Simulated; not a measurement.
## Fe₃Co: single-point calculation (part 1 of 2)

System: Fe₃Co (slab, 8 atoms in the cell).
Method: DFT, PBE, plane waves, PAW, spin-polarised.

The structure derives from a Materials Project entry. Figures and captions count atoms from 1; the log counts them from 0 in places.

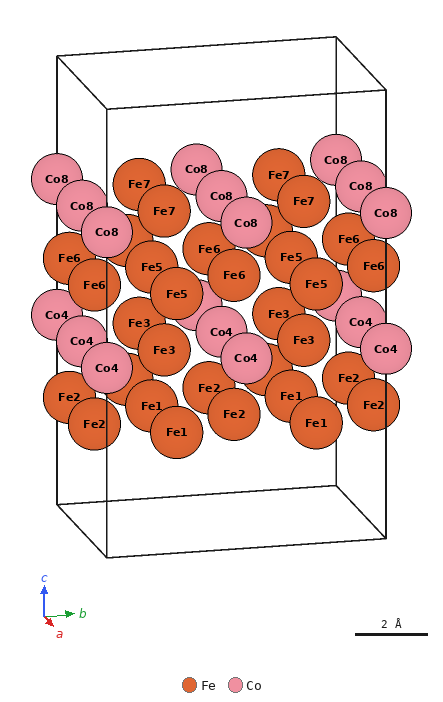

*The structure (spheres-only view of the 2 × 2 repeat of the cell, with the vacuum cut short, seen slightly off an axis; atoms are numbered from 1 in the order of the input).*

Input file
```yaml
crystal:
  lattice:
    - [2.8357950679, 0.0, 0.0]
    - [0.0, 4.0337264711, 0.0]
    - [0.0, 0.0, 23.0505897067]
  atoms:
    - { symbol: Fe, position: [0.0, 0.5, 0.3687541234], spin: 2.63 }
    - { symbol: Fe, position: [0.5, 0.0, 0.3687541234], spin: 2.9 }
    - { symbol: Fe, position: [0.5, 0.5, 0.4562513745], spin: 2.9 }
    - { symbol: Co, position: [0.0, 0.0, 0.4562513745], spin: 2.0 }
    - { symbol: Fe, position: [0.0, 0.5, 0.5440808043], spin: 2.63 }
    - { symbol: Fe, position: [0.5, 0.0, 0.5442860698], spin: 2.9 }
    - { symbol: Fe, position: [0.5, 0.5, 0.6315305173], spin: 2.9 }
    - { symbol: Co, position: [0.0, 0.0, 0.6275839723], spin: 2.0 }
basis:
  ecutwfc: "36.7 Ry"
kpoints:
  mp_grid: { grid: [10, 7, 1] }
hamiltonian:
  xc: pbe
scf:
  occupations: { method: gaussian, width: 0.1 }
output:
  forces: true
  eigenvalues: true
magnetization:
  spin_polarized: true
efield:
  axis: 3
  dipole_correction: true
  ramp_width: 0.04
```

Run on 2 threads of Intel Xeon @ 2.70GHz, 189 GiB of memory available, shared host.

Launched with:
```bash
dft run input.yaml --threads 2 --pin off --max-ram 5120MiB --backend cpu --events-out ev --progress --plain --runs-dir out
```

What the program printed
```
Engine: dft, x86_64-unknown-linux-gnu
Pseudopotentials: kind: paw
Pseudopotential: Fe, paw, valence charge 16, recommended cutoff 420 eV (normal), Fe.paw
Pseudopotential: Co, paw, valence charge 17, recommended cutoff 420 eV (normal), Co.paw
Functional definition: PBE
  parameter kappa = 0.804
  parameter beta = 0.06672455060314922
  exchange = pbe_x(kappa = kappa, mu = beta*pi^2/3)
  correlation = pbe_c(beta = beta)
Crystal: 8 atoms, lattice volume = 263.672 Å³
Basis set: ecut = 499.3289376138798 eV, 6635 PW (Γ), exchange–correlation on 48×60×360 points (8 copies of the dense FFT grid, shifted against one another)
Bands: 91, of which v1, the nominal top of the filled ones, is band 65 counted from 1 (64 counted from 0)
Symmetry: 4 space group operations
k-points: 24 of 70
Non-local potential: Fe, projectors of the file, l = 0: 3, l = 1: 2, l = 2: 3, l = 3: 1
Non-local potential: Co, projectors of the file, l = 0: 3, l = 1: 2, l = 2: 3, l = 3: 1
PAW form: soft (Blöchl's): semilocal exchange-correlation on the pseudo side does not see the compensation charge
PAW one-centre angular grid: Fe, 590 points (default); XC on 64 Gauss nodes
PAW one-centre angular grid: Co, 590 points (default); XC on 64 Gauss nodes
Initial density: superposition of atomic densities (neutral atoms: chi_scale 0, normalization atom)
Starting moments: Σ|m| = 20.86 μB on 8 of 8 sites
Initial wavefunctions: pseudopotential atomic-orbital guess
Functional: x = pbe(κ = 0.804, μ = 0.2195149727645171), c = pbe(β = 0.06672455060314922)
SCF iter   1: F=—  HF=-37129.995446 eV  |F-HF|=—  |Δ(HF+E_count)|=         —  Δρ=4.36e-2 (↑1.88e-2 ↓4.36e-2)  dr2=1.49e1  dr2_m=1.11e0  M=19.786 μB ∫|m|=20.039 μB  β_m=1.00  ethr=3.10e-3  p=-0.000 e·Å  D=-5.88e-7 V/Å  ΔV_dip=0.00 eV  dr2_dipole=1.53e-4  V_vac-E_F(+/−)=7.43/7.43 eV  ⟨swp⟩=9.8  Hψ=22521  notcnv=0  defer=105
Mixer restart at iter 1: flushing history
efield: sawtooth ramp at fractional position 0.9801 (placed from the atoms, in the widest stretch of the axis that holds none; the zero of the levels goes with the place), width 0.0400; the density the first Hamiltonian is built on has a dipole p = -0.000 e·Å; the dipole correction subtracts the counter field D = -5.88e-7 V/Å, which shifts the + side's vacuum level by +0.00 eV against the − side's; the planar-averaged density in the ramp window peaks in size at 3.3e-6 e/Å³
preconditioner: auto → LDOS  [metal: Δε(μ)=0.003 eV  Ē_g=7.144 eV  σ=0.100 eV  W_gap=0.02  n_scr=56 (ndim 8)  ℏωp=18.6 eV  f_vac=0.581  D(μ)=5.81/eV (n_scr^D=32)]
spin=Collinear: LDOS preconditioning applied to the charge; magnetization (m = ρ↑ − ρ↓) channel mixes plain (no charge-response kernel on spin).
SCF iter   2: F=—  HF=-37127.882907 eV  |F-HF|=—  |Δ(HF+E_count)|=    2.11e0  Δρ=1.62e-2 (↑1.62e-2 ↓9.95e-3)  dr2=1.59e0  dr2_m=2.59e-1  M=19.770 μB ∫|m|=20.505 μB  β_m=0.32  ethr=3.10e-3  p=0.002 e·Å  D=1.18e-3 V/Å  ΔV_dip=-0.03 eV  dr2_dipole=3.32e-3  V_vac-E_F(+/−)=6.37/6.39 eV  ⟨swp⟩=3.1  Hψ=8004  notcnv=0  defer=513
density mixer auto → msr1: a metal under ldos (density of states about μ 2.41 of a free-electron gas's, 56 screened modes)
SCF iter   3: F=—  HF=-37129.899850 eV  |F-HF|=—  |Δ(HF+E_count)|=    2.02e0  Δρ=8.27e-3 (↑8.27e-3 ↓7.15e-3)  dr2=3.44e-1  dr2_m=9.26e-2  M=19.521 μB ∫|m|=20.378 μB  β_m=0.46  ethr=1.23e-3  p=0.001 e·Å  D=8.07e-4 V/Å  ΔV_dip=-0.02 eV  dr2_dipole=3.68e-3  V_vac-E_F(+/−)=5.83/5.85 eV  ⟨swp⟩=3.0  Hψ=7328  notcnv=0  defer=507
SCF iter   4: F=—  HF=-37131.648994 eV  |F-HF|=—  |Δ(HF+E_count)|=    1.75e0  Δρ=5.85e-3 (↑4.96e-3 ↓5.85e-3)  dr2=1.27e-1  dr2_m=4.25e-2  M=19.374 μB ∫|m|=20.336 μB  β_m=0.64  ethr=2.64e-4  p=0.001 e·Å  D=1.03e-3 V/Å  ΔV_dip=-0.02 eV  dr2_dipole=3.96e-4  V_vac-E_F(+/−)=5.25/5.27 eV  ⟨swp⟩=2.9  Hψ=7913  notcnv=0  defer=508
SCF iter   5: F=—  HF=-37132.118062 eV  |F-HF|=—  |Δ(HF+E_count)|=   4.69e-1  Δρ=2.05e-3 (↑2.05e-3 ↓1.81e-3)  dr2=2.62e-2  dr2_m=4.45e-3  M=19.322 μB ∫|m|=20.289 μB  β_m=0.78  ethr=9.79e-5  p=0.004 e·Å  D=2.99e-3 V/Å  ΔV_dip=-0.07 eV  dr2_dipole=7.99e-4  V_vac-E_F(+/−)=4.98/5.05 eV  ⟨swp⟩=2.4  Hψ=8477  notcnv=0  defer=515
SCF iter   6: F=—  HF=-37132.146102 eV  |F-HF|=—  |Δ(HF+E_count)|=   2.80e-2  Δρ=9.89e-4 (↑8.44e-4 ↓9.89e-4)  dr2=1.51e-2  dr2_m=3.46e-4  M=19.272 μB ∫|m|=20.267 μB  β_m=0.70  ethr=2.01e-5  p=0.004 e·Å  D=2.92e-3 V/Å  ΔV_dip=-0.07 eV  dr2_dipole=8.52e-5  V_vac-E_F(+/−)=4.87/4.93 eV  ⟨swp⟩=2.5  Hψ=7917  notcnv=0  defer=508
SCF iter   7: F=—  HF=-37132.144190 eV  |F-HF|=—  |Δ(HF+E_count)|=   1.91e-3  Δρ=4.28e-4 (↑3.80e-4 ↓4.28e-4)  dr2=1.42e-3  dr2_m=4.63e-5  M=19.256 μB ∫|m|=20.267 μB  β_m=0.62  ethr=1.16e-5  p=0.005 e·Å  D=3.12e-3 V/Å  ΔV_dip=-0.07 eV  dr2_dipole=4.98e-5  V_vac-E_F(+/−)=4.80/4.87 eV  ⟨swp⟩=2.0  Hψ=6221  notcnv=0  defer=508
SCF iter   8: F=—  HF=-37132.143768 eV  |F-HF|=—  |Δ(HF+E_count)|=   4.22e-4  Δρ=2.81e-4 (↑2.81e-4 ↓1.93e-4)  dr2=2.75e-4  dr2_m=4.73e-5  M=19.249 μB ∫|m|=20.263 μB  β_m=0.67  ethr=1.10e-6  p=0.005 e·Å  D=3.19e-3 V/Å  ΔV_dip=-0.07 eV  dr2_dipole=4.22e-6  V_vac-E_F(+/−)=4.77/4.85 eV  ⟨swp⟩=3.0  Hψ=8011  notcnv=0  defer=512
SCF iter   9: F=—  HF=-37132.144048 eV  |F-HF|=—  |Δ(HF+E_count)|=   2.80e-4  Δρ=9.66e-5 (↑9.66e-5 ↓6.84e-5)  dr2=3.88e-5  dr2_m=8.26e-6  M=19.249 μB ∫|m|=20.264 μB  β_m=0.71  ethr=2.12e-7  p=0.004 e·Å  D=3.06e-3 V/Å  ΔV_dip=-0.07 eV  dr2_dipole=2.10e-6  V_vac-E_F(+/−)=4.77/4.84 eV  ⟨swp⟩=2.4  Hψ=7296  notcnv=0  defer=511
SCF iter  10: F=—  HF=-37132.144098 eV  |F-HF|=—  |Δ(HF+E_count)|=   5.04e-5  Δρ=1.06e-4 (↑1.06e-4 ↓6.53e-5)  dr2=4.96e-5  dr2_m=2.83e-6  M=19.250 μB ∫|m|=20.264 μB  β_m=0.56  ethr=2.99e-8  p=0.005 e·Å  D=3.10e-3 V/Å  ΔV_dip=-0.07 eV  dr2_dipole=1.35e-6  V_vac-E_F(+/−)=4.76/4.83 eV  ⟨swp⟩=2.8  Hψ=7733  notcnv=0  defer=511
SCF iter  11: F=—  HF=-37132.144094 eV  |F-HF|=—  |Δ(HF+E_count)|=   4.38e-6  Δρ=1.92e-5 (↑1.78e-5 ↓1.92e-5)  dr2=1.77e-6  dr2_m=4.61e-7  M=19.250 μB ∫|m|=20.264 μB  β_m=0.64  ethr=2.99e-8  p=0.004 e·Å  D=3.05e-3 V/Å  ΔV_dip=-0.07 eV  dr2_dipole=1.42e-7  V_vac-E_F(+/−)=4.76/4.83 eV  ⟨swp⟩=2.6  Hψ=7302  notcnv=0  defer=511
SCF iter  12: F=—  HF=-37132.144095 eV  |F-HF|=—  |Δ(HF+E_count)|=   9.92e-7  Δρ=1.47e-5 (↑1.47e-5 ↓1.09e-5)  dr2=9.26e-7  dr2_m=1.70e-7  M=19.249 μB ∫|m|=20.264 μB  β_m=0.71  ethr=1.36e-9  p=0.004 e·Å  D=3.05e-3 V/Å  ΔV_dip=-0.07 eV  dr2_dipole=6.74e-8  V_vac-E_F(+/−)=4.76/4.83 eV  ⟨swp⟩=2.9  Hψ=7748  notcnv=0  defer=511
SCF iter  13: F=—  HF=-37132.144095 eV  |F-HF|=—  |Δ(HF+E_count)|=   3.55e-7  Δρ=5.22e-6 (↑5.22e-6 ↓4.40e-6)  dr2=1.12e-7  dr2_m=2.27e-8  M=19.249 μB ∫|m|=20.264 μB  β_m=0.71  ethr=7.12e-10  p=0.004 e·Å  D=3.05e-3 V/Å  ΔV_dip=-0.07 eV  dr2_dipole=3.80e-10  V_vac-E_F(+/−)=4.76/4.83 eV  ⟨swp⟩=2.3  Hψ=6447  notcnv=0  defer=511
SCF iter  14: F=—  HF=-37132.144095 eV  |F-HF|=—  |Δ(HF+E_count)|=   7.81e-8  Δρ=1.80e-6 (↑1.62e-6 ↓1.80e-6)  dr2=1.44e-8  dr2_m=3.80e-9  M=19.249 μB ∫|m|=20.264 μB  β_m=0.76  ethr=8.65e-11  p=0.004 e·Å  D=3.05e-3 V/Å  ΔV_dip=-0.07 eV  dr2_dipole=2.08e-9  V_vac-E_F(+/−)=4.76/4.83 eV  ⟨swp⟩=2.2  Hψ=6368  notcnv=0  defer=511
SCF iter  15: F=-37132.144095 eV  HF=-37132.144095 eV  |F-HF|=1.99e-8  |Δ(HF+E_count)|=   1.81e-8  Δρ=1.90e-6 (↑1.22e-6 ↓1.90e-6)  dr2=2.20e-8  dr2_m=1.27e-9  M=19.249 μB ∫|m|=20.264 μB  ethr=1.11e-11  p=0.004 e·Å  D=3.05e-3 V/Å  ΔV_dip=-0.07 eV  dr2_dipole=2.22e-9  V_vac-E_F(+/−)=4.76/4.83 eV  ⟨swp⟩=13.1  Hψ=25831  notcnv=0
SCF 1 converged in 15 iterations: F = -37132.144095 eV  dr2 = 2.20e-8
  greatest PAW one-centre occupation: 1.003 electrons in one spin orbital (limit 2), on the Fe atom at site 6 (counted from 0), in its partial waves of l = 1
```

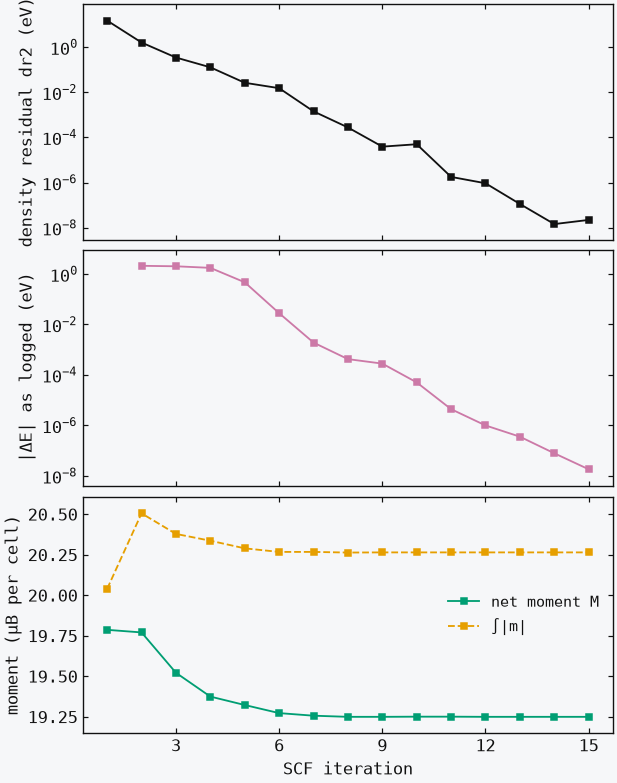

*Convergence of the self-consistent field: density residual dr2, size of the energy change and magnetic moment against the SCF iteration.*

The residual falls almost steadily, with no more than small rises. The net moment goes from 19.8 to 19.2 μB per cell.

```
SCF converged after 15 iterations
Magnetization: 19.2490 μB (74.6245 up, 55.3755 down)
Absolute magnetization: 20.2661 μB (∫|ρ↑−ρ↓|, with the PAW one-centre terms)
Spin contamination: 0.3955 ħ² per cell (⟨S²⟩ above its minimum at these occupations)
Per-site moments (μB) at R_I (Å): [(2.6382841506830887, 1.0169752887284442), (2.7069421396797217, 1.0169752887284442), (2.64102071964223, 1.0169752887284442), (1.810550525508743, 1.0169752887284442), (2.4522473440228896, 1.016605546743266), (2.607469335013019, 0.9845784826581055), (2.8277610181443524, 1.016605546743266), (1.7773973486327284, 0.9845784826581055)]
Free energy (F): -37132.144095 eV
Harris-Foulkes:  -37132.144095 eV  (|F-HF|=1.99e-8)
Internal energy: -37132.113086 eV  (E = F + TS)
E sigma→0 (E₀):  -37132.128591 eV
Entropy (-TS):   -0.031009 eV (-3.876 meV/atom)
Fermi energy:    3.358912 eV
Dipole field:    D = 0.003109 V/Å  (p = 0.004530 e·Å, saw-weighted, corrected)
Work function:   Φ+ = 4.7576 eV   Φ− = 4.8292 eV
Levels:          The Fermi level and band energies are counted from a zero that moves with the ramp; work functions are not
```
